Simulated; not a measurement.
# Al2O3 (R-3c):H_O (+1), local modes and isotope shifts

Which modes are local to H_O in Al2O3 (R-3c), and how do they shift with mass?

Main program and level: unnamed code; plane-wave PAW DFT, PBE; finite-displacement force constants among the atoms nearest to a defect, the others at rest; PAW set soft_1.

### Step 1. Starting point

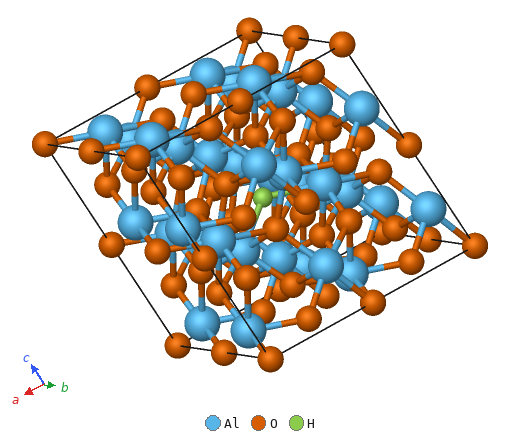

The cell as given, slightly off an axis (aluminium blue, oxygen orange, hydrogen green). Bonds to atoms that aren't drawn are left out. Some periodic images of atoms are drawn too.

The cell holds 80 atoms: 32 Al, 47 O and 1 H. Its edges and angles: a = 10.361 Å, b = 10.361 Å, c = 10.361 Å, α = 55.3°, β = 55.3°, γ = 55.3°. It derives from Al2O3 (space group R-3c). Nearest the centre at fractional (0.625, 0.278, 0.472): H49 at 0.12 Å, Al41 at 1.98 Å, Al2 at 1.99 Å, Al54 at 2.09 Å, Al53 at 2.10 Å, O80 at 2.48 Å, O16 at 2.49 Å, O58 at 2.61 Å. The cell carries charge +1.

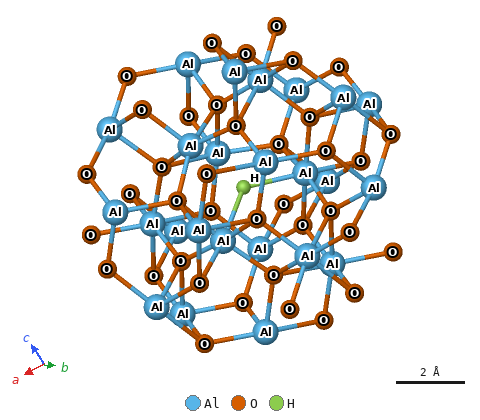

The atoms within 5 Å of the centre.

The cell's shortest repeat is 9.6 Å.

### Step 2. Vibrational modes, charge +1

Forces under small displacements give the force constants. A mode that lives on the defect needs only the atoms around it, at up to six displacements each.

The 5 atoms nearest to the defect's light atom are displaced in turn, the others stay at rest.

File phon.qp1/input.yaml:

```yaml
crystal:
  lattice:
    - [4.80788353, 2.77583285, 8.7484142]
    - [-4.80788353, 2.77583285, 8.7484142]
    - [0.0, -5.5516657, 8.7484142]
  atoms:
    - { symbol: Al, position: [0.32246579829, 0.32317291056, 0.32209788346] }
    - { symbol: Al, position: [0.41463331466, 0.43352389867, 0.42166906512] }
[... 4 atom lines left out ...]
    - { symbol: O, position: [0.03090936775, 0.37461938011, 0.22111151514] }
[... 3 atom lines left out ...]
    - { symbol: Al, position: [0.32385351955, 0.32531224771, 0.82121602356] }
[... 1 atom line left out ...]
    - { symbol: Al, position: [0.07390136846, 0.07340503548, 0.57385711168] }
[... 2 atom lines left out ...]
    - { symbol: O, position: [0.47547326907, 0.12796112516, 0.77010915352] }
[... 1 atom line left out ...]
    - { symbol: O, position: [0.37728923703, 0.22302803517, 0.52710639433] }
[... 1 atom line left out ...]
    - { symbol: O, position: [0.27913081904, 0.47219938038, 0.62241494633] }
[... 4 atom lines left out ...]
    - { symbol: O, position: [0.21803596863, 0.5289950487, 0.37547539369] }
    - { symbol: O, position: [0.47107494441, 0.62453761398, 0.27858523957] }
[... 5 atom lines left out ...]
    - { symbol: Al, position: [0.42441379898, 0.92532366732, 0.92776504272] }
[... 5 atom lines left out ...]
    - { symbol: O, position: [0.37441824699, 0.72202618782, 0.5279461677] }
[... 2 atom lines left out ...]
    - { symbol: Al, position: [0.83435299044, 0.32842742123, 0.31655568311] }
    - { symbol: Al, position: [0.926471662, 0.42801896975, 0.42695256624] }
[... 1 atom line left out ...]
    - { symbol: Al, position: [0.67564120849, 0.17700535606, 0.17632987987] }
    - { symbol: O, position: [0.71838945447, 0.03371451986, 0.37696585405] }
    - { symbol: O, position: [0.9698652741, 0.12767549159, 0.27788794723] }
    - { symbol: O, position: [0.52738776467, 0.37559655326, 0.22356864366] }
    - { symbol: O, position: [0.87451806776, 0.22215720575, 0.02808063509] }
    - { symbol: H, position: [0.62450710344, 0.29049872453, 0.45962769133] }
    - { symbol: O, position: [0.77786213888, 0.47151377328, 0.12557434376] }
[... 2 atom lines left out ...]
    - { symbol: Al, position: [0.56947236719, 0.06376778645, 0.58028032405] }
    - { symbol: Al, position: [0.67948308057, 0.16984783798, 0.68633320451] }
    - { symbol: O, position: [0.72204367408, 0.02517411946, 0.87938379224] }
[... 1 atom line left out ...]
    - { symbol: O, position: [0.5305484215, 0.37314656627, 0.71639249511] }
    - { symbol: O, position: [0.87165572559, 0.22302866292, 0.52707552684] }
[... 1 atom line left out ...]
    - { symbol: O, position: [0.77784977592, 0.47134805083, 0.62516466924] }
[... 1 atom line left out ...]
    - { symbol: Al, position: [0.92508677031, 0.928903975, 0.42476776667] }
    - { symbol: Al, position: [0.57386332025, 0.57438030336, 0.07288964876] }
    - { symbol: Al, position: [0.67508543538, 0.6772329009, 0.17571670692] }
    - { symbol: O, position: [0.72156062624, 0.52657854348, 0.37448458322] }
[... 5 atom lines left out ...]
    - { symbol: Al, position: [0.82455023499, 0.82234145372, 0.82478199497] }
[... 1 atom line left out ...]
    - { symbol: Al, position: [0.57329959361, 0.57377527319, 0.57308459396] }
[... 3 atom lines left out ...]
    - { symbol: O, position: [0.52690845483, 0.87070710028, 0.7249393843] }
[... 2 atom lines left out ...]
    - { symbol: O, position: [0.77347603756, 0.97997820648, 0.62216897166] }
  host:
    repeats: [2, 2, 2]
    atoms:
      - { symbol: Al, position: [0.64788771, 0.64788771, 0.64788771] }
      - { symbol: Al, position: [0.85211229, 0.85211229, 0.85211229] }
      # ... 8 more atoms of the perfect host
total_charge: 1
basis:
  ecutwfc: 420
  xc_grid: 2
hamiltonian:
  xc: pbe
  pseudopotentials: { kind: paw, paw: { folder: soft_1 } }
kpoints:
  mp_grid: { grid: [1, 1, 1] }
scf:
  occupations: { method: fermi_dirac, width: 0.01 }
  max_iter: 60
output: {}
checkpoint:
  read: "../qp1.relax_smeared.run"
  write: "../phon.qp1.run"
  compress: false
  write_wavefunctions: false
  write_every: 100000
phonons:
  supercell: [1, 1, 1]
  displaced_sites: [1, 40, 48, 52, 53]
```

Run with:

```
> dft run input.yaml --threads 4 --pin off --max-ram 7536MiB --backend cpu --events-out ev --progress --plain --runs-dir out
```

Numbers of over 12 decimals in the logs are rounded to 6 here.

Log:

```text
[... repeated set-up lines and file paths are left out, and long positions are rounded to six places ...]
Engine: dft, aarch64-unknown-linux-gnu
Pseudopotentials: kind: paw
Pseudopotential: Al, paw, valence charge 3, recommended cutoff 420 eV (normal), soft_1/Al.paw
Pseudopotential: O, paw, valence charge 6, recommended cutoff 420 eV (normal), soft_1/O.paw
Pseudopotential: H, paw, valence charge 1, recommended cutoff 420 eV (normal), soft_1/H.paw
Functional definition: PBE
  parameter kappa = 0.804
  parameter beta = 0.066725
  exchange = pbe_x(kappa = kappa, mu = beta*pi^2/3)
  correlation = pbe_c(beta = beta)
Crystal: 80 atoms, lattice volume = 700.532 Å³
Basis set: ecut = 420 eV, 13721 PW (Γ), exchange–correlation on 144×144×144 points (8 copies of the dense FFT grid, shifted against one another)
Bands: 269, of which v1, the nominal top of the filled ones, is band 189 counted from 1 (188 counted from 0)
Symmetry: 1 space group operations
k-points: 1
Non-local potential: Al, projectors of the file, l = 0: 2, l = 1: 2, l = 2: 1
Non-local potential: O, projectors of the file, l = 0: 2, l = 1: 2, l = 2: 1
Non-local potential: H, projectors of the file, l = 0: 2, l = 1: 1
PAW form: soft (Blöchl's): semilocal exchange-correlation on the pseudo side does not see the compensation charge
PAW one-centre angular grid: Al, 110 points (default); XC on 64 Gauss nodes
PAW one-centre angular grid: O, 110 points (default); XC on 64 Gauss nodes
PAW one-centre angular grid: H, 110 points (default); XC on 64 Gauss nodes
Initial density: read from a saved state, or passed on in memory by an earlier SCF of this step, an earlier step, the calling program or the single point that the run made first
Initial wavefunctions: those read from a saved state, or passed on in memory by an earlier step or the calling program
Functional: x = pbe(κ = 0.804, μ = 0.219515), c = pbe(β = 0.066725)
iter 1 solved again at ethr=6.28e-12 eV; its pass at ethr=3.10e-3 eV (dr2=2.37e-8 eV) is discarded
SCF iter   1: F=—  HF=-44012.928723 eV  |F-HF|=—  |Δ(HF+E_count)|=         —  Δρ=2.07e-6  dr2=2.37e-8  ethr=6.28e-12  ⟨swp⟩=2.0  Hψ=750  notcnv=0
preconditioner: auto → Resta (q_TF=auto, 2.462 Å⁻¹)  ε∞=3.5  [insulator: Δε(μ)=6.023 eV  Ē_g=17.107 eV  σ=0.010 eV  W_gap=1.00  n_scr=174 (ndim 8)  ℏωp=27.3 eV  f_vac=0.000  D(μ)=0.00/eV (n_scr^D=0)  ε∞_Penn≈3.5]
SCF iter   2: F=—  HF=-44012.928723 eV  |F-HF|=—  |Δ(HF+E_count)|=   1.86e-9  Δρ=9.53e-7  dr2=5.81e-9  ethr=6.28e-12  ⟨swp⟩=2.0  Hψ=350  notcnv=0
SCF iter   3: F=—  HF=-44012.928723 eV  |F-HF|=—  |Δ(HF+E_count)|=   2.49e-9  Δρ=5.01e-7  dr2=1.78e-9  ethr=1.54e-12  ⟨swp⟩=3.0  Hψ=410  notcnv=0
SCF iter   4: F=—  HF=-44012.928723 eV  |F-HF|=—  |Δ(HF+E_count)|=   1.06e-9  Δρ=1.11e-7  dr2=6.28e-11  ethr=1.00e-12  ⟨swp⟩=3.0  Hψ=960  notcnv=0
SCF iter   5: F=-44012.928723 eV  HF=-44012.928723 eV  |F-HF|=1.46e-11  |Δ(HF+E_count)|=    0.00e0  Δρ=3.68e-8  dr2=7.32e-12  ethr=1.00e-12  ⟨swp⟩=4.0  Hψ=653  notcnv=0
SCF 1 converged in 5 iterations: F = -44012.928723 eV  dr2 = 7.32e-12
[...]
SCF 2 converged in 8 iterations: F = -44012.928670 eV  dr2 = 1.77e-12
[...]
SCF 3 converged in 5 iterations: F = -44012.928676 eV  dr2 = 7.30e-13
[...]
SCF 4 converged in 8 iterations: F = -44012.928651 eV  dr2 = 2.74e-12
[...]
SCF 5 converged in 5 iterations: F = -44012.928662 eV  dr2 = 4.37e-13
[...]
SCF 6 converged in 8 iterations: F = -44012.928669 eV  dr2 = 1.30e-12
[...]
SCF 7 converged in 5 iterations: F = -44012.928658 eV  dr2 = 4.85e-13
[...]
SCF 8 converged in 8 iterations: F = -44012.928659 eV  dr2 = 3.50e-12
[...]
SCF 9 converged in 5 iterations: F = -44012.928662 eV  dr2 = 4.64e-13
[...]
SCF 10 converged in 8 iterations: F = -44012.928643 eV  dr2 = 4.56e-12
[...]
SCF 11 converged in 5 iterations: F = -44012.928658 eV  dr2 = 4.68e-13
[...]
SCF 12 converged in 8 iterations: F = -44012.928675 eV  dr2 = 3.47e-12
[...]
SCF 13 converged in 5 iterations: F = -44012.928671 eV  dr2 = 4.87e-13
[...]
SCF 14 converged in 8 iterations: F = -44012.928708 eV  dr2 = 1.48e-12
[...]
SCF 27 converged in 5 iterations: F = -44012.928660 eV  dr2 = 4.42e-13
[...]
SCF 28 converged in 8 iterations: F = -44012.928664 eV  dr2 = 2.74e-12
[...]
SCF 29 converged in 5 iterations: F = -44012.928680 eV  dr2 = 5.63e-13
[...]
SCF 30 converged in 8 iterations: F = -44012.928660 eV  dr2 = 1.51e-12
[...]
SCF 31 converged in 5 iterations: F = -44012.928667 eV  dr2 = 5.14e-13
SCF converged after 5 iterations
Free energy (F): -44012.928723 eV
Harris-Foulkes:  -44012.928723 eV  (|F-HF|=1.46e-11)
Internal energy: -44012.928723 eV  (E = F + TS)
E sigma→0 (E₀):  -44012.928723 eV
Fermi energy:    10.231941 eV
--- Per-component energies (eV) ---
  E_band       = 376.836228
  E_kinetic    = 8917.271582
  E_local      = -15904.238844  (includes V_loc(G=0)·N_el)
  E_nonlocal   = 2746.690287
  E_hartree    = 6067.931685
  E_xc         = -4652.864559
  E_vxc        = -5339.706462  (∫ρ·V_xc dr)
  E_paw        = -22692.611444  (= ΣΔE_a)
  E_vpaw       = -2179.079867  (= ΣTr[D̂ρ^β])
  E_aug_tail   = 0.036141  (compensation charges beyond the density's cutoff)
  E_ewald      = -18495.143571
  E_smearing   = -0.000000  (= −TS)
  E_closure    = -0.000000  (closes the sum)
  E_deformation_potential = 18.042806  (in the stress; not in F)
  Σ components = -44012.928723   (vs F -44012.928723, Δ=0.00e0)
--- Forces (eV/Å), atoms counted from 1 ---
  atom   1  Al    -0.00103433     0.00024447    -0.00357445
  atom   2  Al    -0.00119275    -0.00231875     0.00234777
  [... 13 atoms left out ...]
  atom  16  O      0.00075244     0.00096405    -0.00047252
  [... 1 atom left out ...]
  atom  18  O      0.00281372     0.00355168     0.00592380
  [... 22 atoms left out ...]
  atom  41  Al    -0.00069240    -0.00311893    -0.00140570
  [... 7 atoms left out ...]
  atom  49  H     -0.00073360     0.00046443    -0.00155371
  [... 3 atoms left out ...]
  atom  53  Al    -0.00057961    -0.00289560     0.00076051
  atom  54  Al     0.00361844     0.00010104    -0.00305687
  [... 2 atoms left out ...]
  atom  57  O      0.00284182     0.00188464    -0.00267897
  atom  58  O     -0.00257909    -0.00045883    -0.00636562
  [... 21 atoms left out ...]
  atom  80  O     -0.00231554     0.00363478    -0.00063813
  max |Σ_I F_I| component: 1.14e-6 eV/Å
--- Band table (eV) ---
  k-point 0: bands = ["-11.7097", "-10.8278", "-10.7592", "-10.7274", [... 261 left out ...] "20.1105", "20.1209", "20.1312", "20.1591"]
--- Phonons: 30 displaced members + reference (amplitude 0.0025 Å, Σ member SCF iterations 195) ---
  symmetry images taken by strict's conditions (phonons.symmetry_images: auto; settled by no image being taken that strict refuses)
  force constants formed among 5 of 80 sites (Al 1, Al 40, H 48, Al 52, Al 53); the other 75 at rest. The modes move the named sites alone.
  the frequencies, the zero-point energy and the sums are of the block with the acoustic sum rule laid on its rows. Row sums over every site: 5.8e-5 eV/Å² at the most
  transpose residual: 1.1e-4 eV/Å²
  largest component of a force at the reference: 3.6e-3 eV/Å on a named site, 6.4e-3 eV/Å on a site at rest
  frequencies among the named sites at Γ of the cell (cm⁻¹): 335.75 347.08 375.81 401.64 413.76 453.22 457.13 465.03 467.86 483.54 496.65 516.62 907.13 1053.34 1168.94
  unstable modes among the named sites: 0
  frequencies as built, with no sum rule (cm⁻¹): 335.75 347.08 375.81 401.64 413.76 453.22 457.13 465.03 467.86 483.54 496.65 516.62 907.13 1053.35 1168.95
  zero-point energy: 0.517233 eV/cell   skipped modes (ω ≤ 0): 0
  not written: the harmonic force-constant file, the file of eigenvectors (these modes' are written with the force constants), the density of states and the dispersion, which are of every site
```

The job ended after 3.9 min (4 threads of Arm Neoverse N1, shared host; peak memory 0.95 GiB).

Frequencies (cm⁻¹): 336, 347, 376, 402, 414, 453, 457, 465, 468, 484, 497, 517, 907, 1053, 1169.

The highest modes, neighbours within 0.3 cm⁻¹ together, with the atoms that hold the largest share of the mass-weighted motion:

```
mode (cm⁻¹)  modes   mostly on  share
       1169      1         H49   0.99
       1053      1         H49   0.99
        907      1         H49   0.99
        517      1  4 Al atoms   1.00
        497      1  4 Al atoms   0.99
        484      1  4 Al atoms   1.00
        468      1  4 Al atoms   0.99
        465      1  4 Al atoms   0.99
        457      1  4 Al atoms   1.00
        453      1  4 Al atoms   1.00
        414      1  4 Al atoms   1.00
        402      1  4 Al atoms   1.00
```

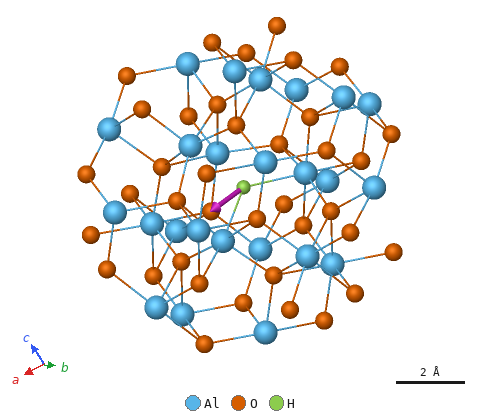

Displacements in the mode at 1169 cm⁻¹; arrows are exaggerated.

The same force constants with one atom's mass changed (harmonic; one of equivalent atoms and modes; a selection: the three modes with most weight on each atom were tried, and rows pass where the shift fits the atom's share). 0.113 u is the muon, whose zero-point motion makes the harmonic value poor.

| atom | mass (u) | new mass (u) | mode (cm⁻¹) | with the new mass (cm⁻¹) | old over new |
| --- | --- | --- | --- | --- | --- |
| H49 | 1.008 | 0.113 | 1169 | 3475 | 0.336 |
| H49 | 1.008 | 0.113 | 1053 | 3126 | 0.337 |
| H49 | 1.008 | 0.113 | 907 | 2693 | 0.337 |
| H49 | 1.008 | 2.014 | 1169 | 831 | 1.407 |
| H49 | 1.008 | 2.014 | 1053 | 751 | 1.403 |
| H49 | 1.008 | 2.014 | 907 | 648 | 1.400 |
| H49 | 1.008 | 3.016 | 1169 | 684 | 1.709 |
| H49 | 1.008 | 3.016 | 1053 | 622 | 1.693 |
| H49 | 1.008 | 3.016 | 907 | 544 | 1.668 |

### Step 3. Summary of results

* atoms displaced: 5
* highest modes: 1169, 1053, 907, 517 cm⁻¹
* highest mode lies on: H49, share 0.99

The highest mode among the displaced atoms lies at 1169 cm⁻¹, with a share of 0.99 on H49. More than 3 % above the host's highest zone-centre mode (863 cm⁻¹, from a linear-response run of the host's unit cell, which may be at another functional or a lower cutoff, so it is good to some per cent) lie 1169 cm⁻¹ (H49), 1053 cm⁻¹ (H49), 907 cm⁻¹ (H49). A mode above the host's spectrum can't spread into the crystal, and holding atoms can only lower the highest mode, so that one is local unless the host has higher modes off the zone centre. In the relaxed cell the nearest neighbours of H49 are Al41 at 1.93 Å, Al2 at 1.93 Å and Al54 at 2.18 Å. Deuterium moves the 1169 cm⁻¹ mode to 831 cm⁻¹, a ratio of 1.407 against √2 = 1.414 for a hydrogen on a fixed wall. The deuterium mode falls into the host's spectrum, where it can mix. Limits: harmonic modes at zero temperature, the far atoms held, one cell of 80 atoms sampled at the zone centre, and PBE's own bond lengths, which move frequencies by a few per cent.

[Logs are printed without paths, hosts, clocks, repeated set-up lines and the standing remarks that a program may print on its own settings, such as how far it seeks lower states.]

[Hosts, paths, dates, database ids (printed as entryN), source tags and the programs' standing remarks are cut or masked in the printed files.]

[For some hosts the program warned that the k-mesh of the response run may be too coarse for force constants and the static dielectric constant; such warnings are not shown here.]
